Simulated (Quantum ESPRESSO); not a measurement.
# The states of the two spins in GdCu, part 2 of 2

Wanted: the exchange-split electronic structure of GdCu.

Quantum ESPRESSO 7.5; PBE with U = 7.5 eV on Gd f (atomic projectors); plane waves with SSSP 1.3 efficiency PBE potentials, no spin-orbit coupling.

So far: The structure; The magnetic state.

### Step 3. Post-processing

Level of this step: PBE with U = 7.5 eV on Gd f (atomic projectors); plane waves with SSSP 1.3 efficiency PBE potentials, no spin-orbit coupling, projections on orthogonalised atomic orbitals (Quantum ESPRESSO).

Contents of projwfc.in:

```
&PROJWFC
  prefix = 'pwscf'
  outdir = './tmp'
  filpdos = 'pdos'
  ngauss = 0
  degauss = 0.01
  DeltaE = 0.05
  Emin = 4.09
  Emax = 18.09
/
```

Started as:

```console
$ OMP_NUM_THREADS=1 mpirun -n 4 projwfc.x -nk 4 -in projwfc.in > projwfc.out
```

Output:

```text
[banner, memory and clock lines left out]
Program PROJWFC v.7.5 starts

     [... lines left out ...]
     file Gd.paw.z_18.atompaw.wentzcovitch.v1.2.upf: wavefunction(s)  6S 0P 5D 0D 4F 0F renormalized
     file Gd.paw.z_18.atompaw.wentzcovitch.v1.2.upf: wavefunction(s)  6S 0P 5D 0D 4F 0F renormalized
     file Cu.paw.z_11.ld1.psl.v1.0.0-low.upf: wavefunction(s)  4S 3D renormalized

     IMPORTANT: XC functional enforced from input :
     Exchange-correlation= PBE
                           (   1   4   3   4   0   0   0)
     Any further DFT definition will be discarded
     Please, verify this is what you really want

     G-vector sticks info

     Gaussian broadening (read from input): ngauss,degauss=   0    0.010000

     Calling projwave ....

  Problem Sizes
  natomwfc =           82
  nbnd     =           42
  nkstot   =           90
  npwx     =         4024
  nkb      =          100

     Atomic states used for projection
     (read from pseudopotential files):

     state #   1: atom   1 (Gd1), wfc  1 (l=0 m= 1)
     state #   2: atom   1 (Gd1), wfc  2 (l=0 m= 1)
     state #   3: atom   1 (Gd1), wfc  3 (l=1 m= 1)
     state #   4: atom   1 (Gd1), wfc  3 (l=1 m= 2)
     state #   5: atom   1 (Gd1), wfc  3 (l=1 m= 3)
     state #   6: atom   1 (Gd1), wfc  4 (l=1 m= 1)
     state #   7: atom   1 (Gd1), wfc  4 (l=1 m= 2)
     state #   8: atom   1 (Gd1), wfc  4 (l=1 m= 3)
     state #   9: atom   1 (Gd1), wfc  5 (l=2 m= 1)
     state #  10: atom   1 (Gd1), wfc  5 (l=2 m= 2)
     state #  11: atom   1 (Gd1), wfc  5 (l=2 m= 3)
     state #  12: atom   1 (Gd1), wfc  5 (l=2 m= 4)
     state #  13: atom   1 (Gd1), wfc  5 (l=2 m= 5)
     state #  14: atom   1 (Gd1), wfc  6 (l=2 m= 1)
     state #  15: atom   1 (Gd1), wfc  6 (l=2 m= 2)
     state #  16: atom   1 (Gd1), wfc  6 (l=2 m= 3)
     state #  17: atom   1 (Gd1), wfc  6 (l=2 m= 4)
     state #  18: atom   1 (Gd1), wfc  6 (l=2 m= 5)
     state #  19: atom   1 (Gd1), wfc  7 (l=3 m= 1)
     state #  20: atom   1 (Gd1), wfc  7 (l=3 m= 2)
     state #  21: atom   1 (Gd1), wfc  7 (l=3 m= 3)
     state #  22: atom   1 (Gd1), wfc  7 (l=3 m= 4)
     state #  23: atom   1 (Gd1), wfc  7 (l=3 m= 5)
     state #  24: atom   1 (Gd1), wfc  7 (l=3 m= 6)
[...]
state #  49: atom   2 (Gd2), wfc  6 (l=2 m= 4)
     state #  50: atom   2 (Gd2), wfc  6 (l=2 m= 5)
     state #  51: atom   2 (Gd2), wfc  7 (l=3 m= 1)
     state #  52: atom   2 (Gd2), wfc  7 (l=3 m= 2)
     state #  53: atom   2 (Gd2), wfc  7 (l=3 m= 3)
     state #  54: atom   2 (Gd2), wfc  7 (l=3 m= 4)
     state #  55: atom   2 (Gd2), wfc  7 (l=3 m= 5)
     state #  56: atom   2 (Gd2), wfc  7 (l=3 m= 6)
     state #  57: atom   2 (Gd2), wfc  7 (l=3 m= 7)
     state #  58: atom   2 (Gd2), wfc  8 (l=3 m= 1)
     state #  59: atom   2 (Gd2), wfc  8 (l=3 m= 2)
     state #  60: atom   2 (Gd2), wfc  8 (l=3 m= 3)
     state #  61: atom   2 (Gd2), wfc  8 (l=3 m= 4)
     state #  62: atom   2 (Gd2), wfc  8 (l=3 m= 5)
     state #  63: atom   2 (Gd2), wfc  8 (l=3 m= 6)
     state #  64: atom   2 (Gd2), wfc  8 (l=3 m= 7)
     state #  65: atom   3 (Cu ), wfc  1 (l=0 m= 1)
     state #  66: atom   3 (Cu ), wfc  2 (l=1 m= 1)
     state #  67: atom   3 (Cu ), wfc  2 (l=1 m= 2)
     state #  68: atom   3 (Cu ), wfc  2 (l=1 m= 3)
     state #  69: atom   3 (Cu ), wfc  3 (l=2 m= 1)
     state #  70: atom   3 (Cu ), wfc  3 (l=2 m= 2)
     state #  71: atom   3 (Cu ), wfc  3 (l=2 m= 3)
     state #  72: atom   3 (Cu ), wfc  3 (l=2 m= 4)
     state #  73: atom   3 (Cu ), wfc  3 (l=2 m= 5)
     state #  74: atom   4 (Cu ), wfc  1 (l=0 m= 1)
     state #  75: atom   4 (Cu ), wfc  2 (l=1 m= 1)
     state #  76: atom   4 (Cu ), wfc  2 (l=1 m= 2)
     state #  77: atom   4 (Cu ), wfc  2 (l=1 m= 3)
     state #  78: atom   4 (Cu ), wfc  3 (l=2 m= 1)
     state #  79: atom   4 (Cu ), wfc  3 (l=2 m= 2)
     state #  80: atom   4 (Cu ), wfc  3 (l=2 m= 3)
     state #  81: atom   4 (Cu ), wfc  3 (l=2 m= 4)
     state #  82: atom   4 (Cu ), wfc  3 (l=2 m= 5)

 [... projections of the bands left out ...]

Lowdin Charges:

     Atom #   1: total charge =  17.5803, s =  2.2025, p =  5.8072, d =  2.3456, f =  7.2250
                 spin up      =  12.4706, s =  1.1126,
                 spin up      =  12.4706, p =  2.9126, pz=  0.9699, px=  0.9728, py=  0.9699,
                 spin up      =  12.4706, d =  1.3705, dz2=  0.2069, dxz=  0.3144, dyz=  0.3059, dx2-y2=  0.2289, dxy=  0.3144,
                 spin up      =  12.4706, f =  7.0749, fz3=  1.0145, fxz2=  1.0117, fyz2=  1.0125, fzx2-zy2=  1.0126, fxyz=  0.9958, fx3-3xy2=  1.0131, f3yx2-y3=  1.0146,
                 spin down    =   5.1097, s =  1.0899,
                 spin down    =   5.1097, p =  2.8945, pz=  0.9658, px=  0.9630, py=  0.9658,
                 spin down    =   5.1097, d =  0.9752, dz2=  0.1576, dxz=  0.2205, dyz=  0.2308, dx2-y2=  0.1456, dxy=  0.2205,
                 spin down    =   5.1097, f =  0.1501, fz3=  0.0240, fxz2=  0.0251, fyz2=  0.0243, fzx2-zy2=  0.0230, fxyz=  0.0065, fx3-3xy2=  0.0245, f3yx2-y3=  0.0227,
                 polarization =   7.3608, s =  0.0227, p =  0.0181, d =  0.3953, f =  6.9247
     Atom #   2: total charge =  17.5803, s =  2.2025, p =  5.8072, d =  2.3457, f =  7.2250
                 spin up      =   5.1097, s =  1.0899,
                 spin up      =   5.1097, p =  2.8946, pz=  0.9658, px=  0.9630, py=  0.9658,
                 spin up      =   5.1097, d =  0.9752, dz2=  0.1576, dxz=  0.2205, dyz=  0.2308, dx2-y2=  0.1456, dxy=  0.2205,
                 spin up      =   5.1097, f =  0.1501, fz3=  0.0240, fxz2=  0.0251, fyz2=  0.0243, fzx2-zy2=  0.0230, fxyz=  0.0065, fx3-3xy2=  0.0245, f3yx2-y3=  0.0227,
                 spin down    =  12.4706, s =  1.1126,
                 spin down    =  12.4706, p =  2.9126, pz=  0.9699, px=  0.9728, py=  0.9699,
                 spin down    =  12.4706, d =  1.3705, dz2=  0.2069, dxz=  0.3144, dyz=  0.3059, dx2-y2=  0.2289, dxy=  0.3144,
                 spin down    =  12.4706, f =  7.0749, fz3=  1.0145, fxz2=  1.0117, fyz2=  1.0125, fzx2-zy2=  1.0126, fxyz=  0.9958, fx3-3xy2=  1.0131, f3yx2-y3=  1.0146,
                 polarization =  -7.3608, s = -0.0227, p = -0.0181, d = -0.3953, f = -6.9247
     Atom #   3: total charge =  11.4056, s =  0.6947, p =  1.2727, d =  9.4381, f =  0.0000
                 spin up      =   5.7028, s =  0.3474,
                 spin up      =   5.7028, p =  0.6364, pz=  0.2116, px=  0.2131, py=  0.2116,
                 spin up      =   5.7028, d =  4.7191, dz2=  0.9441, dxz=  0.9431, dyz=  0.9440, dx2-y2=  0.9448, dxy=  0.9431,
                 spin up      =   5.7028, f =  0.0000, fz3=  0.0000, fxz2=  0.0000, fyz2=  0.0000, fzx2-zy2=  0.0000, fxyz=  0.0000, fx3-3xy2=  0.0000, f3yx2-y3=  0.0000,
                 spin down    =   5.7028, s =  0.3474,
                 spin down    =   5.7028, p =  0.6364, pz=  0.2116, px=  0.2131, py=  0.2116,
                 spin down    =   5.7028, d =  4.7191, dz2=  0.9441, dxz=  0.9431, dyz=  0.9440, dx2-y2=  0.9448, dxy=  0.9431,
                 spin down    =   5.7028, f =  0.0000, fz3=  0.0000, fxz2=  0.0000, fyz2=  0.0000, fzx2-zy2=  0.0000, fxyz=  0.0000, fx3-3xy2=  0.0000, f3yx2-y3=  0.0000,
                 polarization =  -0.0000, s = -0.0000, p = -0.0000, d = -0.0000, f =  0.0000
     Atom #   4: total charge =  11.4056, s =  0.6947, p =  1.2727, d =  9.4381, f =  0.0000
                 spin up      =   5.7028, s =  0.3474,
                 spin up      =   5.7028, p =  0.6364, pz=  0.2116, px=  0.2131, py=  0.2116,
                 spin up      =   5.7028, d =  4.7191, dz2=  0.9441, dxz=  0.9431, dyz=  0.9440, dx2-y2=  0.9448, dxy=  0.9431,
                 spin up      =   5.7028, f =  0.0000, fz3=  0.0000, fxz2=  0.0000, fyz2=  0.0000, fzx2-zy2=  0.0000, fxyz=  0.0000, fx3-3xy2=  0.0000, f3yx2-y3=  0.0000,
                 spin down    =   5.7028, s =  0.3474,
                 spin down    =   5.7028, p =  0.6364, pz=  0.2116, px=  0.2131, py=  0.2116,
                 spin down    =   5.7028, d =  4.7191, dz2=  0.9441, dxz=  0.9431, dyz=  0.9440, dx2-y2=  0.9448, dxy=  0.9431,
                 spin down    =   5.7028, f =  0.0000, fz3=  0.0000, fxz2=  0.0000, fyz2=  0.0000, fzx2-zy2=  0.0000, fxyz=  0.0000, fx3-3xy2=  0.0000, f3yx2-y3=  0.0000,
                 polarization =  -0.0000, s = -0.0000, p = -0.0000, d = -0.0000, f =  0.0000
     Spilling Parameter:   0.0005
```

It took 5.8 s on 4 MPI ranks of Intel Xeon Platinum 8488C (Sapphire Rapids), shared host; peak memory 0.97 GiB.

The density of states has structure finer than the step of the table below, so its rows give means over 1 eV, whole bins alone (the curve runs from -9.00 to 5.05 eV). Peaks (eV: height): up -8.9: 27.9, -3.0: 16.3, 3.9: 18.2; down -8.9: 27.9, -3.0: 16.3, 3.9: 18.2; Gd1 f up = Gd2 f down -8.9: 27.6; Gd1 f down 3.9: 16.9; Gd2 f up 3.9: 16.9.

Gaussian broadening of 0.136 eV on the SCF mesh. Table of density of states by energy, zero at the Fermi level; means over each step; values in states/eV/cell:

```tsv
energy (eV)	up	down	Gd1 f up = Gd2 f down	Gd1 f down	Gd2 f up	Cu3 d up	Cu3 d down
-7	0.00100	0.00100	0	0	0	0	0
-6	0.107	0.107	0	0	0	1.3e-4	1.3e-4
-5	0.276	0.276	4.3e-5	0	0	0.00313	0.00313
-4	1.39	1.39	4.4e-4	6.2e-4	6.2e-4	0.232	0.232
-3	9.31	9.31	0.00282	0.00786	0.00786	4.09	4.09
-2	1.09	1.09	3.3e-4	0.00142	0.00142	0.289	0.289
-1	1.19	1.19	4.4e-4	0.00291	0.00291	0.0700	0.0700
0	1.59	1.59	3.8e-4	0.00526	0.00526	0.0770	0.0770
1	1.43	1.43	3.4e-4	0.00992	0.00992	0.0366	0.0366
2	1.80	1.80	3.0e-4	0.0465	0.0465	0.0268	0.0268
3	1.85	1.85	3.1e-4	0.269	0.269	0.0269	0.0269
4	6.92	6.92	2.0e-4	5.87	5.86	0.0202	0.0201
```

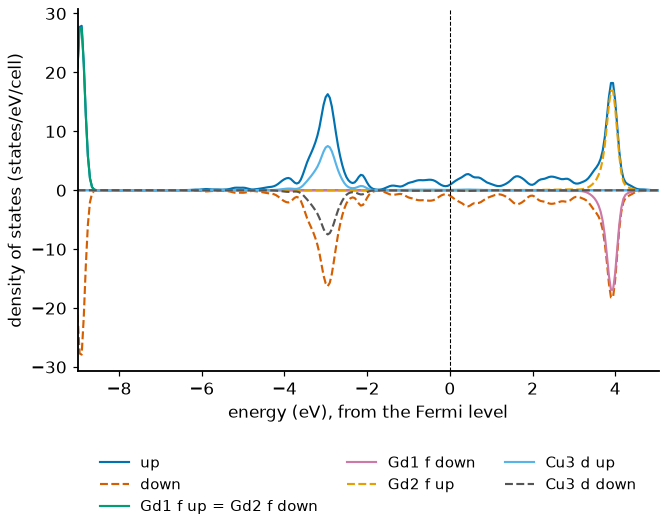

Density of states, plotted against energy. Down spins are drawn negative.

### Step 4. What came out

```
state                      : antiferromagnetic
largest moment in a sphere : 7.18 μB
```

What this shows: The most distinct maxima of the density of states (up) lie at -8.90, -2.95 and 3.95 eV, the highest at -8.90 eV. These are Kohn–Sham states without spin–orbit coupling, on the mesh of the self-consistent run. The moments are opposed on like sites, so the totals of the two spins are equal and the projections on single atoms show the splitting. The 4f shell is half filled, so the spin-only picture is fair. Energies are free energies at an electronic temperature of 1580 K, which lowers moments and differences where the moments are itinerant.

[Logs and program files are shortened in this print: banners, set-up blocks, solver, clock and traceback lines can be left out without a mark of their own.]

[Logs are printed without paths, hosts, clocks, repeated set-up lines and the standing remarks that a program may print on its own settings, such as how far it seeks lower states.]

[Hosts, paths, dates, database ids (printed as entryN), source tags and the programs' standing remarks are cut or masked in the printed files.]

[Where a cell is said to come from a database of computed structures, the database is the Materials Project.]
